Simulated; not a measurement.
**Run report: SiH4O, single-point calculation**

The run: single-point calculation of SiH4O. Method and program: RKS wB97M-V/def2-TZVPP.

The geometry comes from this level: PBE0-D4/def2-TZVP.

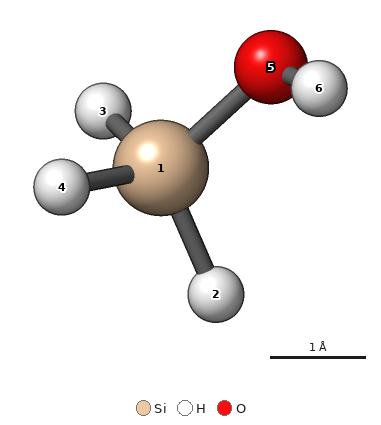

**Figure 1.** The input geometry (ball-and-stick view, seen at a tilt; atoms are numbered from 1 in the order of the input).

## The input
```yaml
crystal:
  periodic: [false, false, false]
  atoms:
    - {symbol: Si, position_ang: [-1.080839, -1.011304, 0.275048]}
    - {symbol: H, position_ang: [-0.444141, -1.534700, -0.964944]}
    - {symbol: H, position_ang: [-2.409275, -1.637431, 0.461262]}
    - {symbol: H, position_ang: [-0.195474, -1.352551, 1.422468]}
    - {symbol: O, position_ang: [-1.355199, 0.610720, 0.179752]}
    - {symbol: H, position_ang: [-0.599821, 1.185941, 0.055410]}
basis:
  gaussian: {orbitals: def2-TZVPP}
hamiltonian: {xc: {name: wB97M-V}}
```

Machine: 4 threads of Arm Neoverse V1, 23 GiB of memory available, shared host.

Run as:
```bash
dft run in.yaml --threads 4 --pin off --events-out ev --progress --plain --max-ram 9574MiB
```

## What the program printed
```
Functional definition: wB97M-V
  name "wB97M-V"
  cite "Mardirossian & Head-Gordon, J. Chem. Phys. 144, 214110 (2016) doi:10.1063/1.4952647"
  cite "Becke, J. Chem. Phys. 107, 8554 (1997) doi:10.1063/1.475007"
  cite "Vydrov & Van Voorhis, J. Chem. Phys. 133, 244103 (2010) doi:10.1063/1.3521275"
  # Of w^i u^j: cxij and so on, Table III.
  parameter omega = 0.3/bohr
  parameter cx = 0.15
  parameter cx01 = 1.007
  parameter cx10 = 0.259
  parameter css00 = 0.443
  parameter css04 = -1.437
  parameter css10 = -4.535
  parameter css20 = -3.390
  parameter css43 = 4.278
  parameter cos00 = 1.000
  parameter cos10 = 1.358
  parameter cos20 = 2.924
  parameter cos21 = -8.812
  parameter cos60 = -1.390
  parameter cos61 = 9.142
  parameter b = 6.0
  parameter c = 0.01
  gx(w, u) = 1 - cx + cx01*u + cx10*w
  gss(w, u) = css00 + css04*u^4 + css10*w + css20*w^2 + css43*w^4*u^3
  gos(w, u) = cos00 + cos10*w + (cos20 + cos21*u)*w^2 + (cos60 + cos61*u)*w^6
  exchange = spin_sum(e_x_unif_sr(omega)*gx(b97_w, b97_u_x)) + cx*exact_x_sr(omega) + exact_x_lr(omega)
  correlation = spin_sum(e_c_pw_mod_same_spin*gss(b97_w, b97_u_same))
      + integral(e_c_pw_mod_opposite_spin*gos(b97_w_opposite, b97_u_opposite)) + vv10(b, c)
678 factors; their error is unknown
163 factors; integrals over basis functions are off by at most 1.4e-5 eV
mean field evaluation 1: about -9987.1665 eV, gradient 4.5e1 eV
mean field evaluation 2: about -9986.0447 eV, gradient 5.3e1 eV
mean field evaluation 4: about -9990.4436 eV, gradient 3.5e-1 eV
mean field evaluation 8: about -9990.4539 eV, gradient 6.5e-3 eV
mean field -9990.45392381 eV, -367.1424099273 hartree, gradient 4.2e-5 eV, S^2 0.000000; 0 other end points of the search recorded, 0 dependent functions left out
reference -9990.45396598 eV, -367.1424114769 hartree; 13, 13 occupied and 116, 116 virtual orbitals, 678 factors
Total energy: -9990.45396598 eV, -367.1424114769 hartree
```

## Results in brief

| quantity | value |
| --- | --- |
| outcome | converged |
| total energy | −9990.4540 eV |
| SCF solution under orbital rotations | stable |
| wall time | 1.9 s (CPU time 6.9 s) |
| peak memory | 0.44 GiB |
